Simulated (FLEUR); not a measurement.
**How the functional moves the magnetism of CeBRh3**

How far do the magnetic results of CeBRh3 hang on the functional?

Main program and level: FLEUR MaX-R8.1; several functionals, all with U = 6 eV on Ce f; all-electron FLAPW, Dirac cores, scalar-relativistic bands.

### Step 1. The structure

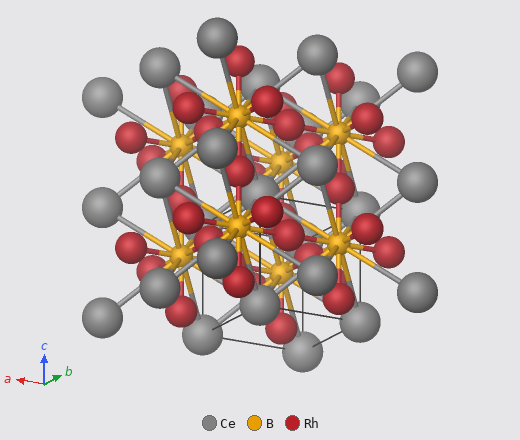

Start, viewed from a free direction; cerium grey, boron orange, rhodium red. 2×2×2 cells are drawn. Some periodic images of atoms are drawn too.

Structure file:

```xyz
5
Lattice="4.2130 0.0000 0.0000 0.0000 4.2130 0.0000 0.0000 0.0000 4.2130" Properties=species:S:1:pos:R:3 pbc="T T T"
Ce    0.0000    0.0000    0.0000
B     2.1065    2.1065    2.1065
Rh    0.0000    2.1065    2.1065
Rh    2.1065    0.0000    2.1065
Rh    2.1065    2.1065    0.0000
```

### Step 2. Set 1 (LDA (VWN)), start ferro +

Each set takes another functional on the same cell and mesh.

The file n_mmp_mat seeds the f occupations with whole cubic orbitals by Hund's first rule, so that the U acts from the first pass. inpgen writes inp.xml from crystal.txt; cutoffs, mixing, functional, smearing and local orbitals are then set in the file. The k list default-1 (kpts.xml, not shown) is a Γ-centred 6×6×6 mesh; where the ranks do not divide the number of points, some are split in two of half the weight.

The input, inp.xml:

```
<?xml version="1.0" encoding="UTF-8" standalone="no"?>
<fleurInput fleurInputVersion="0.39">
   <comment>
      CeBRh3
   </comment>
   <calculationSetup>
      <cutoffs Kmax="4.29" Gmax="12.9" GmaxXC="12.9" numbands="0"/>
      <scfLoop itmax="130" minDistance="0.0001" maxIterBroyd="15" imix="Anderson" alpha="0.05" precondParam="0.0" spinf="2.0" sdNocoIR="T"/>
      <coreElectrons ctail="T" frcor="F" kcrel="0" coretail_lmax="0"/>
      <xcFunctional name="vwn" relativisticCorrections="F"/>
      <magnetism jspins="2"/>
      <soc l_soc="F" theta="0.0" phi="0.0" spav="F"/>
      <expertModes spex="0" secvar="F"/>
      <geometryOptimization l_f="F" forcealpha="1.0" forcemix="BFGS" epsdisp="0.00001" epsforce="0.00001"/>
      <ldaU l_linMix="F" mixParam="0.05" spinf="1.0"/>
   </calculationSetup>
   <cell>
      <bzIntegration valenceElectrons="60.0" mode="hist" fermiSmearingEnergy="0.00183747">
         <kPointListSelection listName="default-1"/>
         <xi:include xmlns:xi="http://www.w3.org/2001/XInclude" href="kpts.xml"> </xi:include>
      </bzIntegration>
      <xi:include xmlns:xi="http://www.w3.org/2001/XInclude" href="sym.xml"> </xi:include>
      <bulkLattice scale="1.0">
         <bravaisMatrix>
            <row-1>    7.9614161629397993     0.0000000000000000     0.0000000000000000</row-1>
            <row-2>    0.0000000000000000     7.9614161629397993     0.0000000000000000</row-2>
            <row-3>    0.0000000000000000     0.0000000000000000     7.9614161629397993</row-3>
         </bravaisMatrix>
      </bulkLattice>
   </cell>
   <atomSpecies>
      <species name="Cerium (Ce1.001" element="Ce" atomicNumber="58">
         <mtSphere radius="2.8" gridPoints="925" logIncrement="0.014"/>
         <atomicCutoffs lmax="10" lnonsphr="8"/>
         <electronConfig flipSpins="F">
            <coreConfig>(1s1/2) (2s1/2) (2p1/2) (2p3/2) (3s1/2) (3p1/2) (3p3/2) (4s1/2) (3d3/2) (3d5/2) (4p1/2) (4p3/2) (4d3/2) (4d5/2)</coreConfig>
            <valenceConfig>(5s1/2) (5p1/2) (5p3/2) (6s1/2) (5d3/2) (5d5/2) (4f5/2) (4f7/2)</valenceConfig>
            <stateOccupation state="(5d3/2)" spinUp="0.2" spinDown="0.2"/>
            <stateOccupation state="(5d5/2)" spinUp="0.3005" spinDown="0.2995"/>
            <stateOccupation state="(4f5/2)" spinUp="0.4285714285714" spinDown="0.0"/>
            <stateOccupation state="(4f7/2)" spinUp="0.5714285714286" spinDown="0.0"/>
         </electronConfig>
         <energyParameters s="6" p="6" d="5" f="4"/>
         <ldaU l="3" U="6.0" J="0.0" l_amf="F"/>
         <lo type="SCLO" l="0" n="5" eDeriv="0"/>
         <lo type="SCLO" l="1" n="5" eDeriv="0"/>
      </species>
      <species name="Boron (B)" element="B" atomicNumber="5">
         <mtSphere radius="1.4" gridPoints="463" logIncrement="0.022"/>
         <atomicCutoffs lmax="6" lnonsphr="4"/>
         <electronConfig flipSpins="F">
            <coreConfig>(1s1/2)</coreConfig>
            <valenceConfig>(2s1/2) (2p1/2) (2p3/2)</valenceConfig>
            <stateOccupation state="(2p1/2)" spinUp="0.166667" spinDown="0.166667"/>
            <stateOccupation state="(2p3/2)" spinUp="0.333333" spinDown="0.333333"/>
         </electronConfig>
         <energyParameters s="2" p="2" d="3" f="4"/>
      </species>
      <species name="Rhodium (Rh)" element="Rh" atomicNumber="45">
         <mtSphere radius="2.48" gridPoints="819" logIncrement="0.016"/>
         <atomicCutoffs lmax="10" lnonsphr="8"/>
         <electronConfig flipSpins="F">
            <coreConfig>(1s1/2) (2s1/2) (2p1/2) (2p3/2) (3s1/2) (3p1/2) (3p3/2) (4s1/2) (3d3/2) (3d5/2)</coreConfig>
            <valenceConfig>(4p1/2) (4p3/2) (5s1/2) (4d3/2) (4d5/2)</valenceConfig>
            <stateOccupation state="(5s1/2)" spinUp="0.500000" spinDown="0.500000"/>
            <stateOccupation state="(4d3/2)" spinUp="1.600000" spinDown="1.600000"/>
            <stateOccupation state="(4d5/2)" spinUp="2.400000" spinDown="2.400000"/>
         </electronConfig>
         <energyParameters s="5" p="5" d="4" f="4"/>
         <lo type="SCLO" l="1" n="4" eDeriv="0"/>
      </species>
   </atomSpecies>
   <atomGroups>
      <atomGroup species="Cerium (Ce1.001">
         <relPos label="                   1">.0000000000 .0000000000 .0000000000</relPos>
         <force calculate="T" relaxXYZ="TTT"/>
      </atomGroup>
      <atomGroup species="Boron (B)">
         <relPos label="                   2">1.000/2.000 1.000/2.000 1.000/2.000</relPos>
         <force calculate="T" relaxXYZ="TTT"/>
      </atomGroup>
      <atomGroup species="Rhodium (Rh)">
         <relPos label="                   3">.0000000000 1.000/2.000 1.000/2.000</relPos>
         <relPos label="                   4">1.000/2.000 .0000000000 1.000/2.000</relPos>
         <relPos label="                   5">1.000/2.000 1.000/2.000 .0000000000</relPos>
         <force calculate="T" relaxXYZ="TTT"/>
      </atomGroup>
   </atomGroups>
   <output dos="F" band="F" slice="F">
      <bandDOS minEnergy="-.5*Htr" maxEnergy="0.5*Htr" sigma="0.015" storeEVData="T"/>
      <plotting iplot="0" polar="F">
         <plot TwoD="T" vec1="  1.0  0.0  0.0" vec2="  0.0  1.0  0.0" vec3="  0.0  0.0  1.0" zero="  0.0  0.0  0.0" file="plot"/>
      </plotting>
      <moessbauerParams electricFieldGradient="F" isomerShift="F" coreHyperfine="F" valenceHyperfine="F"/>
   </output>
</fleurInput>
```

The input, crystal.txt:

```
CeBRh3
&input film=F cartesian=F /
4.21300000000  0.00000000000  0.00000000000
0.00000000000  4.21300000000  0.00000000000
0.00000000000  0.00000000000  4.21300000000
1.8897261246
1.0 1.0 1.0

5
58 0.00000000000  0.00000000000  0.00000000000 : 1.001
5 0.50000000000  0.50000000000  0.50000000000
45 0.00000000000  0.50000000000  0.50000000000
45 0.50000000000  0.00000000000  0.50000000000
45 0.50000000000  0.50000000000  0.00000000000

&kpt div1=6 div2=6 div3=6 gamma=T /
```

The run is started by

```sh
$ OMP_NUM_THREADS=1 inpgen -f crystal.txt > inpgen.log  # inp.xml is then edited as shown
$ OMP_NUM_THREADS=1 mpirun -n 4 fleur_MPI > fleur.log
```

Log:

```text
Welcome to FLEUR        (www.flapw.de)
      MaX-Release 8.1          (www.max-centre.eu)

 ========== k-point set info ==========
 Selected k-point list: default-1
 k-point list type: mesh
 6 x 6 x 6
 Number of k points: 20

 ------------Calculation Setup---------------------------
 Number of MPI-tasks      :            4
 Number of PE/node        :            4
 Number of OMP-threads    :            1
 k-points in parallel     :            4
 pe's per k-point         :            1
 No of k-point loops      :            5
 Eigenvalue solver        :       lapack
 Number of basis functions:          721
 Approximate size of matrices (H+S) per k-point:         0.008 GB
 --------------------------------------------------------
Nuclear radius smaller than smallest radial mesh point for atom type 2 -- skipping its core isomer shift
 Iteration:     1   Distance:      24.89833323 me/bohr^3
Nuclear radius smaller than smallest radial mesh point for atom type 2 -- skipping its core isomer shift
 Iteration:     2   Distance:      21.46625027 me/bohr^3
Nuclear radius smaller than smallest radial mesh point for atom type 2 -- skipping its core isomer shift
 Iteration:     3   Distance:      11.98423729 me/bohr^3
Nuclear radius smaller than smallest radial mesh point for atom type 2 -- skipping its core isomer shift
 Iteration:     4   Distance:       6.68008925 me/bohr^3
Nuclear radius smaller than smallest radial mesh point for atom type 2 -- skipping its core isomer shift
 Iteration:     5   Distance:       4.29572214 me/bohr^3
Nuclear radius smaller than smallest radial mesh point for atom type 2 -- skipping its core isomer shift
 Iteration:     6   Distance:       1.21601320 me/bohr^3
Nuclear radius smaller than smallest radial mesh point for atom type 2 -- skipping its core isomer shift
 Iteration:     7   Distance:       0.77759909 me/bohr^3
Nuclear radius smaller than smallest radial mesh point for atom type 2 -- skipping its core isomer shift
 Iteration:     8   Distance:       0.27760646 me/bohr^3
Nuclear radius smaller than smallest radial mesh point for atom type 2 -- skipping its core isomer shift
 Iteration:     9   Distance:       0.16317564 me/bohr^3
Nuclear radius smaller than smallest radial mesh point for atom type 2 -- skipping its core isomer shift
 Iteration:    10   Distance:       0.05508220 me/bohr^3
Nuclear radius smaller than smallest radial mesh point for atom type 2 -- skipping its core isomer shift
 Iteration:    11   Distance:       0.03964771 me/bohr^3
Nuclear radius smaller than smallest radial mesh point for atom type 2 -- skipping its core isomer shift
 Iteration:    12   Distance:       0.02383595 me/bohr^3
Nuclear radius smaller than smallest radial mesh point for atom type 2 -- skipping its core isomer shift
 Iteration:    13   Distance:       0.02154368 me/bohr^3
Nuclear radius smaller than smallest radial mesh point for atom type 2 -- skipping its core isomer shift
 Iteration:    14   Distance:       0.00724687 me/bohr^3
Nuclear radius smaller than smallest radial mesh point for atom type 2 -- skipping its core isomer shift
 Iteration:    15   Distance:       0.00146798 me/bohr^3
Nuclear radius smaller than smallest radial mesh point for atom type 2 -- skipping its core isomer shift
 Iteration:    16   Distance:       0.00126790 me/bohr^3
Nuclear radius smaller than smallest radial mesh point for atom type 2 -- skipping its core isomer shift
 Iteration:    17   Distance:       0.00075224 me/bohr^3
Nuclear radius smaller than smallest radial mesh point for atom type 2 -- skipping its core isomer shift
 Iteration:    18   Distance:       0.00036190 me/bohr^3
Nuclear radius smaller than smallest radial mesh point for atom type 2 -- skipping its core isomer shift
 Iteration:    19   Distance:       0.00023282 me/bohr^3
Nuclear radius smaller than smallest radial mesh point for atom type 2 -- skipping its core isomer shift
 Iteration:    20   Distance:       0.00014203 me/bohr^3
Nuclear radius smaller than smallest radial mesh point for atom type 2 -- skipping its core isomer shift
 Iteration:    21   Distance:       0.00012532 me/bohr^3
Nuclear radius smaller than smallest radial mesh point for atom type 2 -- skipping its core isomer shift
 Iteration:    22   Distance:       0.00004950 me/bohr^3

 ********************************************************************
 Run finished successfully
 Stop message:
   all done
 ********************************************************************

--- out.xml (last complete iteration) ---
<iteration numberForCurrentRun="   22" overallNumber="   22">
         [... left out ...]
         <bandgap value="0.0018968165" units="eV"/>
         <sumValenceSingleParticleEnergies value="-11.6147333293" units="Htr"/>
         <FermiEnergy value="0.4701352490" units="Htr"/>
         <valenceDensity>
            <mtCharges spin="1">
               <mtCharge atomType="1" total="5.4805544" s="1.0662043" p="2.8710058" d="0.4727587" f="1.0586482"/>
               <mtCharge atomType="2" total="0.5485529" s="0.2061379" p="0.3303204" d="0.0107140" f="0.0012004"/>
               <mtCharge atomType="3" total="6.9550179" s="0.1860995" p="3.1573548" d="3.5857715" f="0.0201536"/>
            </mtCharges>
            <mtCharges spin="2">
               <mtCharge atomType="1" total="4.4733994" s="1.0644243" p="2.8634177" d="0.4542036" f="0.0794221"/>
               <mtCharge atomType="2" total="0.5470010" s="0.2055213" p="0.3293661" d="0.0107254" f="0.0012064"/>
               <mtCharge atomType="3" total="6.9770157" s="0.1859611" p="3.1567516" d="3.6091364" f="0.0196885"/>
            </mtCharges>
            <spinDependentCharge spin="1" total="30.4854595" interstitial="3.5912984" mtSpheres="26.8941611"/>
            <spinDependentCharge spin="2" total="29.5145405" interstitial="3.5630931" mtSpheres="25.9514475"/>
            <totalCharge value="60.0000000000"/>
         </valenceDensity>
         [... left out ...]
         <magneticMomentsInMTSpheres units="muBohr">
            <globalMagMoment atomType="1" vec="0.00000   0.00000   1.00716"/>
            <localMagMoment atomType="1" vec="0.00000   0.00000   1.00716"/>
            <globalMagMoment atomType="2" vec="0.00000   0.00000   0.00155"/>
            <localMagMoment atomType="2" vec="0.00000   0.00000   0.00155"/>
            <globalMagMoment atomType="3" vec="0.00000   0.00000  -0.02200"/>
            <localMagMoment atomType="3" vec="0.00000   0.00000  -0.02200"/>
         </magneticMomentsInMTSpheres>
         [... left out ...]
         <totalEnergy value="   -23225.7227134056" units="Htr">
            <sumOfEigenvalues value="   -14006.3252896718">
               <coreElectrons value="-13994.7105563425"/>
               <valenceElectrons value="-11.6147333293"/>
            </sumOfEigenvalues>
            <densityCoulombPotentialIntegral value="-37669.2852143923"/>
            <densityEffectivePotentialIntegral value="-38479.2436094638"/>
            <chargeDenXCDenIntegral value="-610.8483898667"/>
            <FockExchangeEnergyValence value="0.0000000000"/>
            <FockExchangeEnergyCore value="0.0000000000"/>
         [... left out ...]
            <dftUCorrection value="-0.1064684174"/>
            <tkbTimesEntropy value="0.0011237404"/>
            <freeEnergy value="-23225.7238371460"/>
            <extrapolationTo0K value="-23225.7232752758"/>
         </totalEnergy>
         [... left out ...]
         <ldaUDensityMatrixConvergence>
            <distance spin="1" distance="0.000000"/>
            <distance spin="2" distance="0.000000"/>
         </ldaUDensityMatrixConvergence>
         <densityConvergence units="me/bohr^3">
            <chargeDensity spin="1" distance="0.0000317969"/>
            <chargeDensity spin="2" distance="0.0000300115"/>
            <overallChargeDensity distance="0.0000370608"/>
            <spinDensity distance="0.0000494971"/>
         </densityConvergence>
      </iteration>
```

Run time: 80 s. Hardware: 4 MPI ranks of Arm Neoverse V1, shared host; peak memory 0.33 GiB; 5.3 min of CPU time.

Spin moment in the muffin-tin sphere by atom:

```csv
atom,spin moment in the muffin-tin sphere (μB)
Ce1,1.01
B2,0.00
Rh3,-0.02
Rh4,-0.02
Rh5,-0.02
```

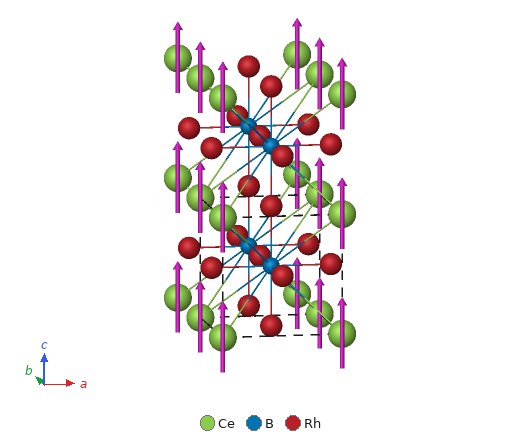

Spin moment in the muffin-tin sphere as arrows, the longest 1.01 μB. Up and down stand for the sign. Arrows give size and sign along the axis of quantisation, drawn up and down the page. 1×2×2 cells are drawn. Some periodic images of atoms are drawn too.

This step gave:

| Quantity | Value |
| --- | --- |
| free energy | -632004.1422 eV |
| program's band gap on this mesh (in a metal only a level spacing) | 0.001897 eV |
| magnetization | 0.9709 μB |
| final state | ferromagnetic |

After 22 cycles the largest moment stands at 1.01 μB.

### Step 3. Set 2 (PBE), start ferro +

Edit inp.xml of step 2 so:

```diff
@@ -9,3 +9,3 @@
       <coreElectrons ctail="T" frcor="F" kcrel="0" coretail_lmax="0"/>
-      <xcFunctional name="vwn" relativisticCorrections="F"/>
+      <xcFunctional name="pbe" relativisticCorrections="F"/>
       <magnetism jspins="2"/>
```

crystal.txt is that of step 2.

Log:

```text
[banner, memory and clock lines left out]
Welcome to FLEUR        (www.flapw.de)
      MaX-Release 8.1          (www.max-centre.eu)

 ========== k-point set info ==========
 Selected k-point list: default-1
 k-point list type: mesh
 6 x 6 x 6
 Number of k points: 20

 [... set-up left out ...]
 Iteration:     1   Distance:      24.47788452 me/bohr^3
Nuclear radius smaller than smallest radial mesh point for atom type 2 -- skipping its core isomer shift
 Iteration:     2   Distance:      21.18224322 me/bohr^3
Nuclear radius smaller than smallest radial mesh point for atom type 2 -- skipping its core isomer shift
 Iteration:     3   Distance:      11.94081723 me/bohr^3
Nuclear radius smaller than smallest radial mesh point for atom type 2 -- skipping its core isomer shift
 Iteration:     4   Distance:       6.56259081 me/bohr^3
Nuclear radius smaller than smallest radial mesh point for atom type 2 -- skipping its core isomer shift
 Iteration:     5   Distance:       4.22001230 me/bohr^3
Nuclear radius smaller than smallest radial mesh point for atom type 2 -- skipping its core isomer shift
 Iteration:     6   Distance:       1.08084231 me/bohr^3
Nuclear radius smaller than smallest radial mesh point for atom type 2 -- skipping its core isomer shift
 Iteration:     7   Distance:       0.63555352 me/bohr^3
Nuclear radius smaller than smallest radial mesh point for atom type 2 -- skipping its core isomer shift
 Iteration:     8   Distance:       0.24644086 me/bohr^3
Nuclear radius smaller than smallest radial mesh point for atom type 2 -- skipping its core isomer shift
[... lines left out ...]
Nuclear radius smaller than smallest radial mesh point for atom type 2 -- skipping its core isomer shift
 Iteration:    18   Distance:       0.00076827 me/bohr^3
[...]
Iteration:    22   Distance:       0.00019729 me/bohr^3
Nuclear radius smaller than smallest radial mesh point for atom type 2 -- skipping its core isomer shift
 Iteration:    23   Distance:       0.00008571 me/bohr^3

 ********************************************************************
 Run finished successfully
 Stop message:
   all done
 ********************************************************************

--- out.xml (last complete iteration) ---
<iteration numberForCurrentRun="   23" overallNumber="   23">
         [... left out ...]
         <bandgap value="0.0031039637" units="eV"/>
         <sumValenceSingleParticleEnergies value="-11.0612577664" units="Htr"/>
         <FermiEnergy value="0.4810862965" units="Htr"/>
         [... left out ...]
         <magneticMomentsInMTSpheres units="muBohr">
            <globalMagMoment atomType="1" vec="0.00000   0.00000   1.00952"/>
            <globalMagMoment atomType="2" vec="0.00000   0.00000   0.00186"/>
            <globalMagMoment atomType="3" vec="0.00000   0.00000  -0.03203"/>
         </magneticMomentsInMTSpheres>
         [... left out ...]
         <totalEnergy value="   -23246.1150278516" units="Htr">
            <sumOfEigenvalues value="   -14017.6107681339">
               <coreElectrons value="-14006.5495103675"/>
               <valenceElectrons value="-11.0612577664"/>
            </sumOfEigenvalues>
         [... left out ...]
            <freeEnergy value="-23246.1161594356"/>
            <extrapolationTo0K value="-23246.1155936436"/>
         </totalEnergy>
         [... left out ...]
         <ldaUDensityMatrixConvergence>
            <distance spin="1" distance="0.000001"/>
            <distance spin="2" distance="0.000000"/>
         </ldaUDensityMatrixConvergence>
         <densityConvergence units="me/bohr^3">
            <chargeDensity spin="1" distance="0.0000447561"/>
            <chargeDensity spin="2" distance="0.0000702155"/>
            <overallChargeDensity distance="0.0000857136"/>
            <spinDensity distance="0.0000807455"/>
         </densityConvergence>
      </iteration>
```

Wall time 86 s (4 MPI ranks); peak memory 0.33 GiB.

Spin moment in the muffin-tin sphere by atom:

```csv
atom,spin moment in the muffin-tin sphere (μB)
Ce1,1.01
B2,0.00
Rh3,-0.03
Rh4,-0.03
Rh5,-0.03
```

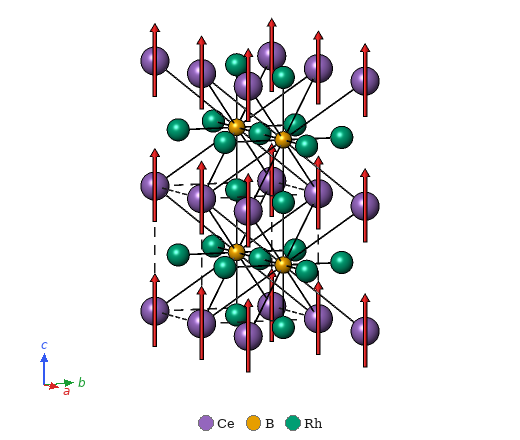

Spin moment in the muffin-tin sphere as arrows, the longest 1.01 μB. Up and down stand for the sign. Arrows give size and sign along the axis of quantisation, drawn up and down the page. 2×1×2 cells are drawn. Some periodic images of atoms are drawn too.

This step gave:

```yaml
free_energy: -632559.0455 eV
program_s_band_gap_on_this_mesh_in_a_metal_only_a_level_spacing: 0.003104 eV
magnetization: 0.9458 μB
final_state: ferromagnetic
```

The largest moment is that of set 1, at 1.1 times its CPU time.

[end of part 1 of 2]

[Logs and program files are shortened in this print: banners, set-up blocks, solver, clock and traceback lines can be left out without a mark of their own.]

[Logs are printed without paths, hosts, clocks, repeated set-up lines and the standing remarks that a program may print on its own settings, such as how far it seeks lower states.]

[Hosts, paths, dates, database ids (printed as entryN), source tags and the programs' standing remarks are cut or masked in the printed files.]

[Where a cell is said to come from a database of computed structures, the database is the Materials Project.]
